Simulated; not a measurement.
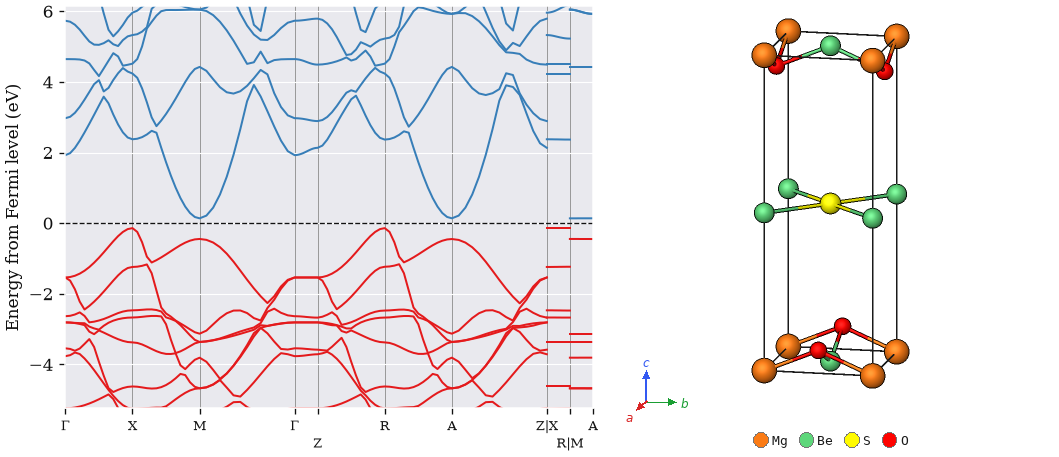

Band structure, beside the structure. Energies are counted from the Fermi level.

Calculation on MgBe₂SO₂, space group P-4m2, 6 atoms in the cell.

DFT PBE, scalar-relativistic, plane waves, PAW, no spin polarisation, 10×10×4 k mesh, 420 eV cutoff.

**Metal, semiconductor or insulator, and what is the gap?**

The bands leave a gap. The gap along this path is 0.28 eV and indirect, from the valence-band top at X to the conduction-band bottom at M; the smallest direct gap is 0.58 eV, at M.

**What are the direct gaps at Γ, R and Z?**

The direct gaps are 3.46 eV at Γ, 2.51 eV at R and 3.67 eV at Z.

**How much do the top valence band and the lowest conduction band disperse along the path?**

The top valence band spans 2.1 eV and the lowest conduction band 3.8 eV.

**How many bands meet at the valence-band top?**

The top valence level at X is a single band, not degenerate (spin aside).

The structure is an invented one, so it need not be a known or stable phase.

Cost: the PBE single point behind this (6 atoms in its input) took 63 s of wall time on one thread of Intel Xeon 6975P-C (Granite Rapids), with a peak memory of 0.55 GiB. The host was shared, and the program was a development build.
